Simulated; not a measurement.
# CH6FGaGe: a spread of methods and bases

Aim: run CH6FGaGe under a spread of inputs, and see what each costs and gives.

The runs use an electronic-structure code, Gaussian basis; the settings change from run to run.

**1. The molecule**

The geometry comes from an earlier relaxation with PBE0-D4 in a triple-zeta def2 set; it is a stationary point, not always the lowest conformer.

10 atoms, charge 0, spin multiplicity 1.

Atoms are counted from 1 here; the program's logs count them from 0.

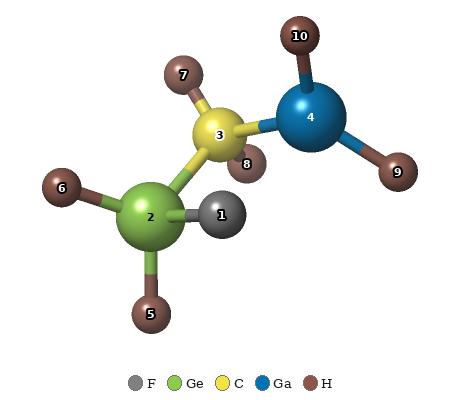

The geometry (fluorine grey, germanium green, carbon yellow, gallium blue, hydrogen brown); atoms are numbered from 1 in the order of the file.

Coordinates:

```
F    -1.3369    0.3206    0.9745
Ge   -0.6007    1.1623   -0.4642
C     0.8088   -0.1084   -0.6747
Ga    0.2515   -1.2665    0.8910
H    -1.7528    1.1815   -1.4766
H    -0.2765    2.5576    0.0842
H     1.7926    0.3412   -0.5439
H     0.7556   -0.6288   -1.6305
H    -0.6165   -2.5337    0.5801
H     0.9750   -1.0258    2.2601
```

**2. r2SCAN50/cc-pVDZ**

This run has atoms shaken by 0.08 Å, a grid of angular degree 11, D4 dispersion, the search for lower states set to light.

Input file in.yaml:

```yaml
crystal:
  periodic: [false, false, false]
  atoms:
    - {symbol: F, position_ang: [-1.399604, 0.391388, 0.919600]}
    - {symbol: Ge, position_ang: [-0.604588, 1.217453, -0.405753]}
    - {symbol: C, position_ang: [0.785306, -0.016287, -0.733458]}
    - {symbol: Ga, position_ang: [0.273552, -1.200389, 0.863881]}
    - {symbol: H, position_ang: [-1.737899, 1.148459, -1.436047]}
    - {symbol: H, position_ang: [-0.168856, 2.542186, 0.085350]}
    - {symbol: H, position_ang: [1.752243, 0.244030, -0.568770]}
    - {symbol: H, position_ang: [0.703961, -0.683381, -1.561706]}
    - {symbol: H, position_ang: [-0.609578, -2.465865, 0.614082]}
    - {symbol: H, position_ang: [0.898257, -0.989556, 2.314352]}
basis:
  gaussian: {orbitals: cc-pVDZ, final_grid: {core_spheres: 5, valence_spheres: 4, degree: 11}}
hamiltonian: {xc: {name: r2SCAN50}, dispersion: d4}
scf: {lower_state_search: light}
output: {forces: true}
```

Run with:

```
> dft run in.yaml --threads 4 --pin off --events-out ev --progress --plain --max-ram 10444MiB
```

Output (excerpt; [...] marks lines left out):

```text
Functional definition: r2SCAN50
  name "r2SCAN50"
  cite "Bursch, Neugebauer, Ehlert & Grimme, J. Chem. Phys. 156, 134105 (2022) doi:10.1063/5.0086040"
  cite "Furness, Kaplan, Ning, Perdew & Sun, J. Phys. Chem. Lett. 11, 8208 (2020) doi:10.1021/acs.jpclett.0c02405"
  cite "Furness, Kaplan, Ning, Perdew & Sun, J. Phys. Chem. Lett. 11, 9248 (2020) doi:10.1021/acs.jpclett.0c03077"
  parent r2scan
[...]
1165 factors; integrals over basis functions are off by at most 1.1e-3 eV
[...]
mean field -112741.24674589 eV, -4143.1643991496 hartree, gradient 2.2e-5 eV, S^2 0.000000; 0 other end points of the search recorded, 0 dependent functions left out
[...]
reference -112741.24675262 eV, -4143.1643993971 hartree; 42, 42 occupied and 70, 70 virtual orbitals, 1165 factors
Total energy: -112741.31705322 eV, -4143.1669828963 hartree
Atom 0 at    -1.399604     0.391388     0.919600 Å, force    -0.195462    -0.752457     1.331275 eV/Å
Atom 1 at    -0.604588     1.217453    -0.405753 Å, force     0.079280    -0.177112    -2.186265 eV/Å
Atom 2 at     0.785306    -0.016287    -0.733458 Å, force    -2.644787    -1.468896     1.103799 eV/Å
Atom 3 at     0.273552    -1.200389     0.863881 Å, force    -0.238109     0.117837     0.416669 eV/Å
Atom 4 at    -1.737899     1.148459    -1.436047 Å, force     0.192526     0.350805     0.105891 eV/Å
Atom 5 at    -0.168856     2.542186     0.085350 Å, force     0.014404     0.761986     0.337426 eV/Å
Atom 6 at     1.752243     0.244030    -0.568770 Å, force     3.056502     1.240874     0.468969 eV/Å
Atom 7 at     0.703961    -0.683381    -1.561706 Å, force    -0.316916    -0.186594    -0.923185 eV/Å
Atom 8 at    -0.609578    -2.465865     0.614082 Å, force     0.105755     0.056106    -0.108159 eV/Å
Atom 9 at     0.898257    -0.989556     2.314352 Å, force    -0.053193     0.057451    -0.546420 eV/Å
Dipole moment:     0.231187     0.339068    -0.414834 e Å
```

Run time: 2.4 s. Hardware: 4 threads of Arm Neoverse V1, shared host; peak memory 0.29 GiB.

Largest force 3.332 eV/Å, dipole 2.80 D.

**3. r2SCANh/x2c-TZVPPall**

Set apart from the defaults: atoms shaken by 0.15 Å.

Input file in.yaml:

```yaml
crystal:
  periodic: [false, false, false]
  atoms:
    - {symbol: F, position_ang: [-1.415592, 0.255761, 0.711440]}
    - {symbol: Ge, position_ang: [-0.672425, 1.604244, -0.534083]}
    - {symbol: C, position_ang: [0.880350, -0.555056, -0.779201]}
    - {symbol: Ga, position_ang: [0.251931, -1.094641, 0.880852]}
    - {symbol: H, position_ang: [-2.085185, 1.192935, -1.394501]}
    - {symbol: H, position_ang: [-0.349389, 2.637021, 0.137920]}
    - {symbol: H, position_ang: [1.670461, 0.466489, -0.640871]}
    - {symbol: H, position_ang: [0.676538, -0.487888, -1.641592]}
    - {symbol: H, position_ang: [-0.849977, -2.664942, 0.595782]}
    - {symbol: H, position_ang: [0.820792, -1.174396, 2.080414]}
basis:
  gaussian: {orbitals: x2c-TZVPPall}
hamiltonian: {xc: {name: r2SCANh}}
```

Launched as before.

Output (excerpt; [...] marks lines left out):

```text
Functional definition: r2SCANh
  name "r2SCANh"
  cite "Bursch, Neugebauer, Ehlert & Grimme, J. Chem. Phys. 156, 134105 (2022) doi:10.1063/5.0086040"
  cite "Furness, Kaplan, Ning, Perdew & Sun, J. Phys. Chem. Lett. 11, 8208 (2020) doi:10.1021/acs.jpclett.0c02405"
  cite "Furness, Kaplan, Ning, Perdew & Sun, J. Phys. Chem. Lett. 11, 9248 (2020) doi:10.1021/acs.jpclett.0c03077"
  parent r2scan
[...]
1472 factors; their error is unknown
[...]
mean field -113853.22931428 eV, -4184.0290048093 hartree, gradient 1.9e-5 eV, S^2 0.000000; 0 other end points of the search recorded, 0 dependent functions left out
reference -113853.22932716 eV, -4184.0290052824 hartree; 42, 42 occupied and 200, 200 virtual orbitals, 1472 factors
Total energy: -113853.22932716 eV, -4184.0290052824 hartree
Relativity: scalar
```

It took 6.5 s on 4 threads of Arm Neoverse V1, shared host; peak memory 0.66 GiB.

**4. PBE0-DH/def2-TZVP**

Options: charge -1, multiplicity 2, coordinates scaled by 1.12.

Input file in.yaml:

```yaml
crystal:
  periodic: [false, false, false]
  atoms:
    - {symbol: F, position_ang: [-1.497291, 0.359109, 1.091390]}
    - {symbol: Ge, position_ang: [-0.672825, 1.301787, -0.519858]}
    - {symbol: C, position_ang: [0.905873, -0.121439, -0.755669]}
    - {symbol: Ga, position_ang: [0.281632, -1.418533, 0.997880]}
    - {symbol: H, position_ang: [-1.963172, 1.323305, -1.653770]}
    - {symbol: H, position_ang: [-0.309709, 2.864502, 0.094326]}
    - {symbol: H, position_ang: [2.007759, 0.382192, -0.609160]}
    - {symbol: H, position_ang: [0.846245, -0.704303, -1.826169]}
    - {symbol: H, position_ang: [-0.690477, -2.837703, 0.649766]}
    - {symbol: H, position_ang: [1.091953, -1.148928, 2.531264]}
basis:
  gaussian: {orbitals: def2-TZVP}
total_charge: -1
magnetization: {spin_polarized: true, initial_magnetization: 1}
hamiltonian: {xc: {name: PBE0-DH}}
```

Launched as before.

Output (excerpt; [...] marks lines left out):

```text
Functional definition: PBE0-DH
  name "PBE0-DH"
  cite "Brémond & Adamo, J. Chem. Phys. 135, 024106 (2011) doi:10.1063/1.3604569"
  cite "Perdew, Burke & Ernzerhof, Phys. Rev. Lett. 77, 3865 (1996) doi:10.1103/PhysRevLett.77.3865"
[...]
1360 factors; integrals over basis functions are off by at most 9.2e-4 eV
[...]
mean field -112720.02571379 eV, -4142.3845406041 hartree, gradient 6.9e-6 eV, S^2 0.765767; 5 other end points of the search recorded, 0 dependent functions left out
20 core orbitals not correlated: weight in the atoms' cores, before any rotation towards them, 1.000 or more for the frozen orbitals, at most 0.000 for the correlated occupied ones
reference -112720.02573951 eV, -4142.3845415493 hartree; 23, 22 occupied and 151, 152 virtual orbitals, 1360 factors
second order -31.76130776 eV of doubles, -0.00000000 eV of singles
Total energy: -112723.99590298 eV, -4142.5304423657 hartree
```

It took 17 s on 4 threads of Arm Neoverse V1, shared host; peak memory 0.73 GiB.

⟨S²⟩ 0.766.

**5. revPBE/cc-pVTZ**

Set apart from the defaults: unrestricted orbitals, D4 dispersion, high accuracy.

Input file in.yaml:

```yaml
crystal:
  periodic: [false, false, false]
  atoms:
    - {symbol: F, position_ang: [-1.336867, 0.320633, 0.974456]}
    - {symbol: Ge, position_ang: [-0.600736, 1.162310, -0.464159]}
    - {symbol: C, position_ang: [0.808815, -0.108427, -0.674705]}
    - {symbol: Ga, position_ang: [0.251457, -1.266548, 0.890964]}
    - {symbol: H, position_ang: [-1.752832, 1.181523, -1.476581]}
    - {symbol: H, position_ang: [-0.276526, 2.557591, 0.084220]}
    - {symbol: H, position_ang: [1.792642, 0.341243, -0.543893]}
    - {symbol: H, position_ang: [0.755576, -0.628842, -1.630508]}
    - {symbol: H, position_ang: [-0.616497, -2.533663, 0.580148]}
    - {symbol: H, position_ang: [0.974958, -1.025829, 2.260057]}
basis:
  gaussian: {orbitals: cc-pVTZ}
magnetization: {spin_polarized: true, initial_magnetization: 0}
hamiltonian: {xc: {name: revPBE}, dispersion: d4}
accuracy: high
output: {forces: true}
```

Launched as before.

Output (excerpt; [...] marks lines left out):

```text
Functional definition: revPBE
  name "revPBE"
  cite "Zhang & Yang, Phys. Rev. Lett. 80, 890 (1998) doi:10.1103/PhysRevLett.80.890"
  cite "Perdew, Burke & Ernzerhof, Phys. Rev. Lett. 77, 3865 (1996) doi:10.1103/PhysRevLett.77.3865"
[...]
3971 factors; integrals over basis functions are off by at most 4.4e-9 eV
[...]
mean field -112742.57538443 eV, -4143.2132257157 hartree, gradient 5.2e-8 eV, S^2 0.000000; 0 other end points of the search recorded, 0 dependent functions left out
[...]
reference -112742.57539023 eV, -4143.2132259286 hartree; 42, 42 occupied and 188, 188 virtual orbitals, 3971 factors
Total energy: -112743.18080478 eV, -4143.2354745030 hartree
Atom 0 at    -1.336867     0.320633     0.974456 Å, force    -0.407860    -0.158229     0.524072 eV/Å
Atom 1 at    -0.600736     1.162310    -0.464159 Å, force     0.092094     0.367286    -0.411741 eV/Å
Atom 2 at     0.808815    -0.108427    -0.674705 Å, force     0.162605    -0.083143    -0.080582 eV/Å
Atom 3 at     0.251457    -1.266548     0.890964 Å, force     0.075764    -0.225659     0.130393 eV/Å
Atom 4 at    -1.752832     1.181523    -1.476581 Å, force    -0.151340     0.005898    -0.134288 eV/Å
Atom 5 at    -0.276526     2.557591     0.084220 Å, force     0.041399     0.186027     0.068406 eV/Å
Atom 6 at     1.792642     0.341243    -0.543893 Å, force     0.206678     0.097075     0.023206 eV/Å
Atom 7 at     0.755576    -0.628842    -1.630508 Å, force    -0.009427    -0.105044    -0.203604 eV/Å
Atom 8 at    -0.616497    -2.533663     0.580148 Å, force    -0.075103    -0.108042    -0.031841 eV/Å
Atom 9 at     0.974958    -1.025829     2.260057 Å, force     0.065191     0.023833     0.115980 eV/Å
Dipole moment:     0.155182     0.328919    -0.439989 e Å
```

Run time: 24 s. Hardware: 4 threads of Arm Neoverse V1, shared host; peak memory 1.5 GiB.

Largest force 0.683 eV/Å, dipole 2.74 D, ⟨S²⟩ 0.000.

[end of part 1 of 2]
